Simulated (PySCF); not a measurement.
# Thiirane, methyl- (C₃H₆S): spin-spin couplings and electronic excitations at several levels of theory

How much do the spin-spin couplings and electronic excitations of Thiirane, methyl- (C₃H₆S) (`C[C@H]1CS1`) depend on the level of theory, and what does each level cost?

Programs: PySCF 2.14.0, with density-fitted response routines of our own. Each step states its level of theory. These are calculated values for one molecule in the gas phase, unless marked as measured. Atoms count from 0, in the outputs and in this text.

**Measured values to compare with.**

From NIST CCCBDB Release 22 (SRD 101), experimental dipoles, for the gas: dipole moment 1.95 D.

The runs below are set against these values where they give the same quantity.

## Step 1: The starting structure

10 atoms, charge 0, multiplicity 1; geometry from: MMFF94s. The atoms were then displaced at random by about 0.03 Å, so the start is not that level's minimum.

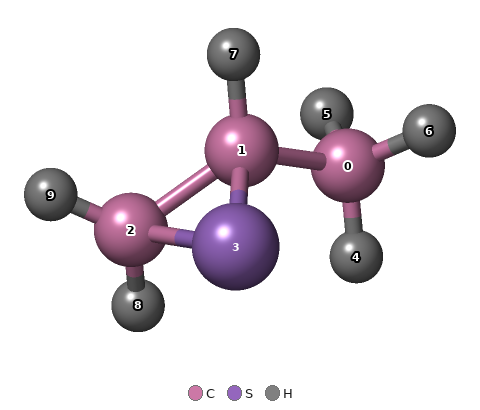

As it starts; carbon pink, sulfur purple, hydrogen grey, atoms numbered; sticks join atoms by distance.

## Step 2: Optimising the geometry at PBE0-D3(BJ)/def2-SVP

Job settings and geometry (Å):

```
{"job": {"xc": "PBE0", "basis": "def2-SVP", "d3": "d3bj", "grid": 1, "shake": 0.03, "kind": "geom"}, "charge": 0, "multiplicity": 1}
C      1.266140    -0.240850     0.281650
C     -0.035630     0.409860    -0.351590
C     -1.420750    -0.216700    -0.151610
S     -1.000110     1.309600     0.659240
H      1.003590    -0.646670     1.211970
H      1.603560    -0.922140    -0.396770
H      2.002090     0.598770     0.402240
H      0.231760     0.886670    -1.325640
H     -1.442670    -1.055170     0.583410
H     -2.083320    -0.200130    -0.908480
```

Run with:

```
$ OMP_NUM_THREADS=1 python probes_run.py task.json out
```

The driver reads the jobs from task.json and runs them one after another.

Output:

```text
step   0  E = -515.58428913  max force = 0.083403
step   1  E = -515.60960012  max force = 0.032951
step   2  E = -515.61443218  max force = 0.014284
step   3  E = -515.61524155  max force = 0.011322
step   4  E = -515.61568281  max force = 0.003097
step   5  E = -515.61572968  max force = 0.001376
step   6  E = -515.61574366  max force = 0.000535
step   7  E = -515.61574733  max force = 0.000336
optimisation converged
```

It took 17 s on 1 thread of Arm Neoverse V2, shared host; peak memory 0.38 GiB.

The steps of the relaxation:

```
step  energy from step 0 (eV)  largest force component (eV/Å)
   0                   0.0000                          4.2888
   1                  -0.6887                          1.6944
   2                  -0.8202                          0.7345
   3                  -0.8423                          0.5822
   4                  -0.8543                          0.1593
   5                  -0.8555                          0.0708
   6                  -0.8559                          0.0275
   7                  -0.8560                          0.0173
```

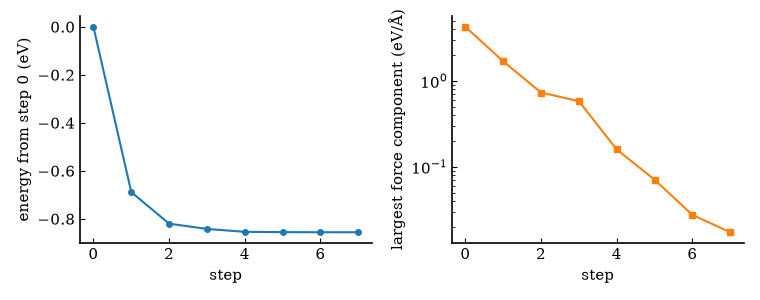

Energy and force, step by step.

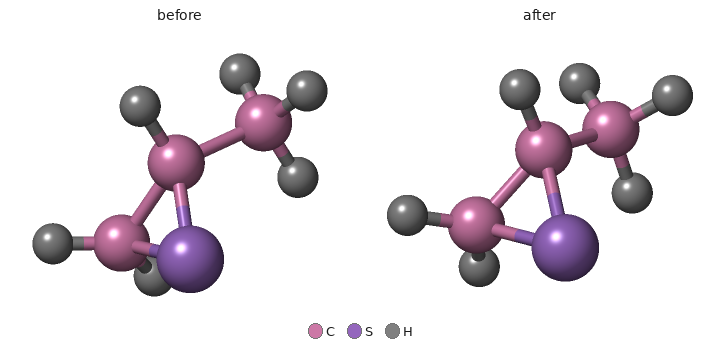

The geometry before (left) and after (right).

Distances of close pairs at the start and the end, largest changes first:

```
 bond  before (Å)  after (Å)  change (Å)
C1–S3       1.662      1.820      +0.158
C2–H9       1.006      1.095      +0.089
C0–H5       1.019      1.103      +0.084
C0–C1       1.587      1.503      -0.084
C1–C2       1.533      1.480      -0.053
C0–H4       1.048      1.100      +0.052
C2–S3       1.779      1.811      +0.032
C0–H6       1.123      1.100      -0.023
```

The final coordinates are the input of the step that follows.

| at the end point | value |
| --- | --- |
| point group (found at 0.08 Å tolerance) | C1 |
| rotational constants (GHz, main isotopes) | 11.720, 4.866, 3.952 |
| dipole moment (D) | 1.99 |

## Step 3: Spin-spin couplings: B3LYP/6-31G*

Job settings and geometry (Å):

```
{"job": {"kind": "j", "xc": "B3LYP", "basis": "6-31G*"}, "charge": 0, "multiplicity": 1}
C      1.069680    -0.593040     0.349544
C      0.167886     0.434887    -0.274245
C     -1.299290     0.240901    -0.292889
S     -0.751986     1.560277     0.820391
H      0.587467    -1.052238     1.225215
H      1.309554    -1.386457    -0.378564
H      2.016003    -0.140810     0.680824
H      0.588328     0.945756    -1.149426
H     -1.700769    -0.653085     0.197611
H     -1.862232     0.567051    -1.174028
```

Method: B3LYP/6-31G* indirect spin-spin coupling, non-relativistic, gas phase.

Output:

```text
coarse grid: 8608 points
cycle   1  E = -516.1187418023  dE =  3.547e-01  |g| = 2.872e-01  |ddm| = 2.893e+00
cycle   2  E = -516.1205219885  dE = -1.780e-03  |g| = 2.928e-01  |ddm| = 7.175e-01
cycle   3  E = -516.1446005618  dE = -2.408e-02  |g| = 2.303e-02  |ddm| = 3.324e-01
cycle   4  E = -516.1446936185  dE = -9.306e-05  |g| = 1.430e-02  |ddm| = 5.495e-02
cycle   5  E = -516.1447491224  dE = -5.550e-05  |g| = 5.338e-03  |ddm| = 2.450e-02
cycle   6  E = -516.1447563869  dE = -7.265e-06  |g| = 1.121e-03  |ddm| = 5.849e-03
final grid: 77608 points
cycle   7  E = -516.0967902991  dE = -1.149e-05  |g| = 4.269e-03  |ddm| = 1.090e-02
cycle   8  E = -516.0967871476  dE =  3.151e-06  |g| = 5.501e-03  |ddm| = 8.681e-03
cycle   9  E = -516.0967950008  dE = -7.853e-06  |g| = 7.888e-04  |ddm| = 5.699e-03
cycle  10  E = -516.0967951902  dE = -1.894e-07  |g| = 1.526e-04  |ddm| = 1.224e-03
cycle  11  E = -516.0967951958  dE = -5.551e-09  |g| = 3.020e-05  |ddm| = 1.381e-04
cycle  12  E = -516.0967951960  dE = -2.171e-10  |g| = 1.397e-05  |ddm| = 5.393e-05
converged SCF energy = -516.0967951960

Indirect spin-spin couplings (Hz)
  i      j    bonds     total        FC       PSO       DSO        SD
  0 C    1 C    1     56.522    57.008    -0.704     0.218         -
  0 C    2 C    2     -0.605    -0.436    -0.152    -0.018         -
  0 C    3 S    2      1.231     1.352    -0.112    -0.009         -
  0 C    4 H    1    146.419   144.847     0.854     0.719         -
  0 C    5 H    1    139.330   137.654     1.007     0.669         -
  0 C    6 H    1    145.607   144.012     0.923     0.673         -
  0 C    7 H    2      3.081     3.143     0.168    -0.229         -
  0 C    8 H    3      3.066     3.030    -0.005     0.041         -
  0 C    9 H    3      1.220     1.405     0.240    -0.424         -
  1 C    2 C    1     35.906    37.623    -1.962     0.245         -
  1 C    3 S    1     -6.956    -8.135     1.144     0.035         -
  1 C    4 H    2     -5.336    -5.335     0.059    -0.060         -
  1 C    5 H    2     -0.765    -0.862     0.162    -0.064         -
  1 C    6 H    2     -5.426    -5.377     0.018    -0.067         -
  1 C    7 H    1    173.094   171.791     0.201     1.103         -
  1 C    8 H    2     -1.020    -0.826     0.000    -0.194         -
  1 C    9 H    2     -1.112    -0.885    -0.009    -0.218         -
  2 C    3 S    1     -7.327    -8.940     1.583     0.029         -
  2 C    4 H    3      3.406     3.364    -0.025     0.067         -
  2 C    5 H    3      0.468     0.515     0.089    -0.136         -
  2 C    6 H    3      9.421     9.618     0.251    -0.448         -
  2 C    7 H    2      0.047     0.259    -0.004    -0.207         -
  2 C    8 H    1    175.752   174.570     0.259     0.923         -
  2 C    9 H    1    175.602   174.429     0.278     0.894         -
  3 S    4 H    3      0.749     0.678     0.075    -0.003         -
  3 S    5 H    3      2.781     3.041    -0.134    -0.126         -
  3 S    6 H    3      0.161     0.238    -0.037    -0.040         -
  3 S    7 H    2      1.393     1.149     0.316    -0.072         -
  3 S    8 H    2      1.452     1.080     0.456    -0.084         -
  3 S    9 H    2      1.397     0.986     0.499    -0.088         -
  4 H    5 H    2    -15.363   -14.386     1.403    -2.380         -
  4 H    6 H    2    -15.900   -14.970     1.372    -2.303         -
  4 H    7 H    3     11.070    12.148     1.672    -2.750         -
  4 H    8 H    4      0.412    -0.189    -0.843     1.443         -
  4 H    9 H    4     -0.881    -0.213     0.970    -1.638         -
  5 H    6 H    2    -15.929   -14.969     1.472    -2.432         -
  5 H    7 H    3      1.992     2.248     0.271    -0.527         -
  5 H    8 H    4     -0.419    -0.304     0.067    -0.183         -
  5 H    9 H    4     -0.857    -0.415     0.583    -1.025         -
  6 H    7 H    3      2.511     2.745     0.273    -0.508         -
  6 H    8 H    4     -0.899    -0.277     0.925    -1.546         -
  6 H    9 H    4      0.582     1.327     1.094    -1.839         -
  7 H    8 H    3      3.383     4.497     1.549    -2.663         -
  7 H    9 H    3      5.829     5.878    -0.031    -0.018         -
  8 H    9 H    2     -3.432    -2.479     1.646    -2.600         -
```

Wall time 3.2 s (1 thread of Arm Neoverse V2, shared host); peak memory 0.4 GiB.

The basis is not made for couplings: without tight functions at the nuclei these values are rough.

A choice of the couplings up to four bonds, sorted by the number of bonds, with means over like pairs; isotopes 13C, 1H, 33S:

```csv
pair,bonds,J (Hz),Fermi contact (Hz),dihedral (°)
C2–H8,1,175.8,174.6,–
C2–H9,1,175.6,174.4,–
C1–H7,1,173.1,171.8,–
C0–H4,1,143.8,142.2,–
C0–C1,1,56.5,57.0,–
C1–C2,1,35.9,37.6,–
C2–S3,1,-7.3,-8.9,–
C1–S3,1,-7.0,-8.1,–
H4–H5,2,-15.7,-14.8,–
C1–H4,2,-3.8,-3.9,–
H8–H9,2,-3.4,-2.5,–
C0–H7,2,3.1,3.1,–
S3–H8,2,1.5,1.1,–
S3–H9,2,1.4,1.0,–
S3–H7,2,1.4,1.1,–
C0–S3,2,1.2,1.4,–
C1–H9,2,-1.1,-0.9,–
H7–H9,3,5.8,5.9,3
H4–H7,3,5.2,5.7,–
C2–H4,3,4.4,4.5,–
H7–H8,3,3.4,4.5,148
C0–H8,3,3.1,3.0,2
S3–H4,3,1.2,1.3,–
C0–H9,3,1.2,1.4,-143
```

The spin-dipole term was not solved, so all couplings lack that part.

The response was solved for the nuclei of C, H alone, so couplings that need other nuclei can be missing.

Quadrupole couplings from the field gradients of the same density:

| atom | isotope | eQq/h (MHz) | η |
| --- | --- | --- | --- |
| S3 | 33S | 46.7 | 0.38 |

## Step 4: TDDFT and polarisability: HF/def2-SVPD

Same as in step 3 but for these lines:

```diff
@@ -1,2 +1,2 @@
-{"job": {"kind": "j", "xc": "B3LYP", "basis": "6-31G*"}, "charge": 0, "multiplicity": 1}
+{"job": {"kind": "uv", "xc": "HF", "basis": "def2-SVPD", "ip": true}, "charge": 0, "multiplicity": 1}
 C      1.069680    -0.593040     0.349544
```

Level: TDDFT HF/def2-SVPD, vertical, gas phase, core orbitals frozen in the response.

Output:

```text
final grid: 77608 points
cycle   1  E = -514.3294351056  dE =  7.497e-01  |g| = 4.418e-01  |ddm| = 4.119e+00
cycle   2  E = -514.3815732669  dE = -5.214e-02  |g| = 2.679e-01  |ddm| = 1.929e+00
cycle   3  E = -514.4005754656  dE = -1.900e-02  |g| = 5.060e-02  |ddm| = 5.866e-01
cycle   4  E = -514.4018291564  dE = -1.254e-03  |g| = 8.486e-03  |ddm| = 2.977e-01
cycle   5  E = -514.4018803444  dE = -5.119e-05  |g| = 3.561e-03  |ddm| = 6.471e-02
cycle   6  E = -514.4018908484  dE = -1.050e-05  |g| = 1.439e-03  |ddm| = 2.948e-02
cycle   7  E = -514.4018926750  dE = -1.827e-06  |g| = 4.042e-04  |ddm| = 1.398e-02
cycle   8  E = -514.4018928163  dE = -1.413e-07  |g| = 1.058e-04  |ddm| = 4.211e-03
cycle   9  E = -514.4018928235  dE = -7.252e-09  |g| = 2.961e-05  |ddm| = 6.708e-04
cycle  10  E = -514.4018928243  dE = -7.747e-10  |g| = 9.866e-06  |ddm| = 1.607e-04
converged SCF energy = -514.4018928243

Static polarisability (au): isotropic 54.259, principal 46.879 53.031 62.868

Singlet excitations
state   eV       nm        f      main configurations
  1   5.4014    229.5   0.00009   H->L 0.43, H->L+7 0.37
  2   6.8386    181.3   0.02830   H->L+2 0.42, H->L+1 0.31
  3   7.4762    165.8   0.06302   H->L+1 0.34, H->L+2 0.29, H->L+3 0.12
  4   7.8957    157.0   0.08176   H->L+3 0.51, H->L 0.14, H->L+4 0.12
  5   8.1802    151.6   0.01861   H->L 0.28, H->L+7 0.24, H->L+3 0.18
  6   8.2867    149.6   0.08927   H-1->L 0.46, H-1->L+7 0.19
  7   8.5671    144.7   0.09956   H-2->L 0.39, H-2->L+7 0.20
  8   8.9072    139.2   0.04816   H-1->L+1 0.42
  9   9.0300    137.3   0.00338   H->L+5 0.25, H->L+1 0.13, H->L+11 0.11
 10   9.2885    133.5   0.05818   H-1->L+2 0.30

Triplet excitations (Tamm-Dancoff, eV): 4.8772 5.9496 6.1452 6.6080
Vertical ionisation energy (delta-SCF) = 7.7320 eV
```

Wall time 3.8 s (1 thread of Arm Neoverse V2, shared host); peak memory 0.53 GiB.

Frontier orbitals and where they lie:

| orbital | eV | atoms |
| --- | --- | --- |
| HOMO−3 | -14.18 | C1 26 %, C0 24 %, C2 13 % |
| HOMO−2 | -11.81 | S3 39 %, C2 33 %, C1 15 % |
| HOMO−1 | -11.33 | S3 44 %, C1 25 %, C2 11 % |
| HOMO | -9.35 | S3 76 %, C2 9 %, C1 8 % |
| LUMO | 2.60 | S3 74 %, C2 7 %, H8 6 % |
| LUMO+1 | 2.72 | S3 67 %, H7 8 %, C0 6 % |
| LUMO+2 | 2.82 | S3 50 %, C0 16 %, C2 8 % |

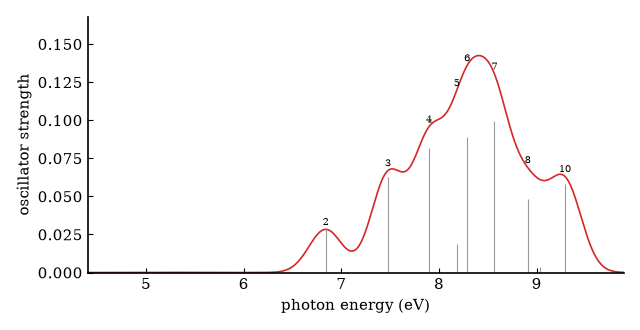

Absorption spectrum from the 10 singlet states computed; above the last one it falls off for lack of states. Lines are broadened to a width of 0.40 eV (Gaussian).

Ground-state properties from the same run:

```
           property  computed  measured
  dipole moment (D)      2.34      1.95
polarisability (Å³)      8.04         –
 HOMO–LUMO gap (eV)     11.95         –
      −ε(HOMO) (eV)      9.35         –
```

Measured: gas; NIST CCCBDB Release 22 (SRD 101), experimental dipoles.

## Step 5: Excited states and response: LDA/def2-SVPD

Same as in step 4 but for these lines:

```diff
@@ -1,2 +1,2 @@
-{"job": {"kind": "uv", "xc": "HF", "basis": "def2-SVPD", "ip": true}, "charge": 0, "multiplicity": 1}
+{"job": {"kind": "uv", "xc": "LDA", "basis": "def2-SVPD", "ip": true}, "charge": 0, "multiplicity": 1}
 C      1.069680    -0.593040     0.349544
```

With the program's defaults for keys left out, this is: TDDFT LDA/def2-SVPD, vertical, gas phase, core orbitals frozen in the response.

Output:

```text
coarse grid: 8608 points
cycle   1  E = -513.3059491731  dE =  2.358e-01  |g| = 3.987e-01  |ddm| = 4.793e+00
cycle   2  E = -513.2380602048  dE =  6.789e-02  |g| = 6.422e-01  |ddm| = 1.322e+00
cycle   3  E = -513.3484187191  dE = -1.104e-01  |g| = 1.187e-01  |ddm| = 9.649e-01
cycle   4  E = -513.3525545167  dE = -4.136e-03  |g| = 3.576e-02  |ddm| = 2.697e-01
cycle   5  E = -513.3528871879  dE = -3.327e-04  |g| = 7.681e-03  |ddm| = 5.943e-02
cycle   6  E = -513.3529020861  dE = -1.490e-05  |g| = 2.496e-03  |ddm| = 1.954e-02
cycle   7  E = -513.3529036347  dE = -1.549e-06  |g| = 7.512e-04  |ddm| = 6.118e-03
final grid: 77608 points
cycle   8  E = -513.4267266992  dE = -2.797e-05  |g| = 3.221e-03  |ddm| = 7.783e-02
cycle   9  E = -513.4267198978  dE =  6.801e-06  |g| = 5.956e-03  |ddm| = 1.146e-02
cycle  10  E = -513.4267291132  dE = -9.215e-06  |g| = 9.187e-04  |ddm| = 9.143e-03
cycle  11  E = -513.4267293860  dE = -2.728e-07  |g| = 2.185e-04  |ddm| = 1.898e-03
cycle  12  E = -513.4267293957  dE = -9.706e-09  |g| = 8.964e-05  |ddm| = 4.113e-04
cycle  13  E = -513.4267293976  dE = -1.950e-09  |g| = 2.810e-05  |ddm| = 1.697e-04
cycle  14  E = -513.4267293979  dE = -2.210e-10  |g| = 4.587e-06  |ddm| = 6.356e-05
converged SCF energy = -513.4267293979

Static polarisability (au): isotropic 58.990, principal 51.398 57.350 68.224

Singlet excitations
state   eV       nm        f      main configurations
  1   4.6139    268.7   0.00018   H->L 1.00
  2   5.4853    226.0   0.01367   H->L+1 0.85, H->L+2 0.14
  3   5.8172    213.1   0.04036   H->L+2 0.84, H->L+1 0.14
  4   6.0187    206.0   0.03236   H->L+3 1.00
  5   6.3211    196.1   0.00537   H->L+4 0.99
  6   7.0077    176.9   0.00822   H->L+5 0.80, H-1->L 0.16
  7   7.1386    173.7   0.04677   H-1->L 0.62, H->L+5 0.17
  8   7.3520    168.6   0.00653   H->L+6 0.61, H->L+7 0.36
  9   7.3818    168.0   0.00612   H->L+7 0.57, H->L+6 0.34
 10   7.5077    165.1   0.03441   H-2->L 0.60, H-1->L+1 0.23

Triplet excitations (Tamm-Dancoff, eV): 4.2675 5.1707 5.5468 5.9271
Vertical ionisation energy (delta-SCF) = 8.9646 eV
```

Wall time 14 s (1 thread of Arm Neoverse V2, shared host); peak memory 0.4 GiB.

This run: HOMO -5.41 eV, LUMO -0.97 eV; lowest singlet 4.61 eV.

## Step 6: Ultraviolet spectrum: PBE/def2-SVPD

Same as in step 5 but for these lines:

```diff
@@ -1,2 +1,2 @@
-{"job": {"kind": "uv", "xc": "LDA", "basis": "def2-SVPD", "ip": true}, "charge": 0, "multiplicity": 1}
+{"job": {"kind": "uv", "xc": "PBE", "basis": "def2-SVPD", "ip": true}, "charge": 0, "multiplicity": 1}
 C      1.069680    -0.593040     0.349544
```

With the program's defaults for keys left out, this is: TDDFT PBE/def2-SVPD, vertical, gas phase, core orbitals frozen in the response.

Output:

```text
coarse grid: 8608 points
cycle   1  E = -515.4565361779  dE =  2.371e-01  |g| = 3.676e-01  |ddm| = 4.899e+00
cycle   2  E = -515.4027794662  dE =  5.376e-02  |g| = 5.796e-01  |ddm| = 1.240e+00
cycle   3  E = -515.4935914014  dE = -9.081e-02  |g| = 1.091e-01  |ddm| = 9.088e-01
cycle   4  E = -515.4970928466  dE = -3.501e-03  |g| = 3.208e-02  |ddm| = 2.607e-01
cycle   5  E = -515.4973662378  dE = -2.734e-04  |g| = 6.678e-03  |ddm| = 5.484e-02
cycle   6  E = -515.4973773512  dE = -1.111e-05  |g| = 2.186e-03  |ddm| = 1.752e-02
cycle   7  E = -515.4973785654  dE = -1.214e-06  |g| = 6.661e-04  |ddm| = 5.716e-03
final grid: 77608 points
cycle   8  E = -515.5684230400  dE =  1.398e-06  |g| = 1.379e-02  |ddm| = 9.563e-02
cycle   9  E = -515.5682199110  dE =  2.031e-04  |g| = 2.980e-02  |ddm| = 6.072e-02
cycle  10  E = -515.5684712508  dE = -2.513e-04  |g| = 2.817e-03  |ddm| = 4.912e-02
cycle  11  E = -515.5684737404  dE = -2.490e-06  |g| = 4.420e-04  |ddm| = 5.625e-03
cycle  12  E = -515.5684737981  dE = -5.763e-08  |g| = 6.595e-05  |ddm| = 9.329e-04
cycle  13  E = -515.5684737989  dE = -8.688e-10  |g| = 3.651e-05  |ddm| = 1.776e-04
cycle  14  E = -515.5684737993  dE = -3.524e-10  |g| = 8.046e-06  |ddm| = 7.262e-05
converged SCF energy = -515.5684737993

Static polarisability (au): isotropic 58.392, principal 50.789 56.731 67.655

Singlet excitations
state   eV       nm        f      main configurations
  1   4.6343    267.5   0.00013   H->L 1.00
  2   5.4527    227.4   0.01507   H->L+1 0.89, H->L+2 0.10
  3   5.7984    213.8   0.03908   H->L+2 0.88, H->L+1 0.10
  4   5.9680    207.7   0.02805   H->L+3 1.00
  5   6.2584    198.1   0.00574   H->L+4 0.99
  6   6.9935    177.3   0.00911   H->L+5 0.85, H-1->L 0.12
  7   7.1338    173.8   0.04537   H-1->L 0.66, H->L+5 0.12
  8   7.3036    169.8   0.01028   H->L+6 0.63, H->L+7 0.34
  9   7.3239    169.3   0.00541   H->L+7 0.63, H->L+6 0.32
 10   7.4941    165.4   0.03379   H-2->L 0.58, H-1->L+1 0.32

Triplet excitations (Tamm-Dancoff, eV): 4.2228 5.1075 5.4732 5.8263
Vertical ionisation energy (delta-SCF) = 8.7641 eV
```

Run time: 20 s. Hardware: 1 thread of Arm Neoverse V2, shared host; peak memory 0.46 GiB.

In short: HOMO -5.32 eV, LUMO -0.83 eV; lowest singlet 4.63 eV.

## Step 7: Ultraviolet spectrum: B3LYP/def2-SVPD

Same as in step 6 but for these lines:

```diff
@@ -1,2 +1,2 @@
-{"job": {"kind": "uv", "xc": "PBE", "basis": "def2-SVPD", "ip": true}, "charge": 0, "multiplicity": 1}
+{"job": {"kind": "uv", "xc": "B3LYP", "basis": "def2-SVPD", "ip": true}, "charge": 0, "multiplicity": 1}
 C      1.069680    -0.593040     0.349544
```

Level: TDDFT B3LYP/def2-SVPD, vertical, gas phase, core orbitals frozen in the response.

Output:

```text
coarse grid: 8608 points
cycle   1  E = -515.8396904354  dE =  3.163e-01  |g| = 2.616e-01  |ddm| = 4.633e+00
cycle   2  E = -515.8398545784  dE = -1.641e-04  |g| = 2.772e-01  |ddm| = 8.641e-01
cycle   3  E = -515.8612123028  dE = -2.136e-02  |g| = 2.215e-02  |ddm| = 4.013e-01
cycle   4  E = -515.8612897302  dE = -7.743e-05  |g| = 1.455e-02  |ddm| = 8.102e-02
cycle   5  E = -515.8613447607  dE = -5.503e-05  |g| = 5.363e-03  |ddm| = 3.548e-02
cycle   6  E = -515.8613520082  dE = -7.247e-06  |g| = 1.089e-03  |ddm| = 9.400e-03
final grid: 77608 points
cycle   7  E = -515.9207960869  dE = -2.187e-05  |g| = 3.338e-03  |ddm| = 7.065e-02
cycle   8  E = -515.9207944357  dE =  1.651e-06  |g| = 4.186e-03  |ddm| = 1.068e-02
cycle   9  E = -515.9207989309  dE = -4.495e-06  |g| = 6.068e-04  |ddm| = 6.131e-03
cycle  10  E = -515.9207990423  dE = -1.114e-07  |g| = 1.631e-04  |ddm| = 1.400e-03
cycle  11  E = -515.9207990486  dE = -6.307e-09  |g| = 3.629e-05  |ddm| = 2.515e-04
cycle  12  E = -515.9207990489  dE = -3.154e-10  |g| = 1.527e-05  |ddm| = 8.727e-05
converged SCF energy = -515.9207990489

Static polarisability (au): isotropic 57.180, principal 49.678 55.682 66.179

Singlet excitations
state   eV       nm        f      main configurations
  1   4.7842    259.2   0.00011   H->L 0.98
  2   5.8911    210.5   0.00880   H->L+1 0.92
  3   6.0334    205.5   0.04709   H->L+2 0.89
  4   6.4268    192.9   0.03358   H->L+3 0.94
  5   6.7156    184.6   0.00340   H->L+4 0.92
  6   7.3754    168.1   0.01834   H-1->L 0.65, H->L+5 0.24
  7   7.5077    165.1   0.05167   H->L+5 0.72, H-1->L 0.18
  8   7.7091    160.8   0.01577   H->L+6 0.81, H-2->L 0.11
  9   7.7693    159.6   0.03691   H-2->L 0.58, H->L+6 0.15, H-1->L+1 0.10
 10   7.8386    158.2   0.00341   H->L+7 0.81, H-1->L+1 0.13

Triplet excitations (Tamm-Dancoff, eV): 4.3830 5.3468 5.8734 6.1562
Vertical ionisation energy (delta-SCF) = 8.8476 eV
```

Run time: 17 s. Hardware: 1 thread of Arm Neoverse V2, shared host; peak memory 0.55 GiB.

Key values: HOMO -6.30 eV, LUMO -0.14 eV; lowest singlet 4.78 eV.

[end of part 1 of 2]
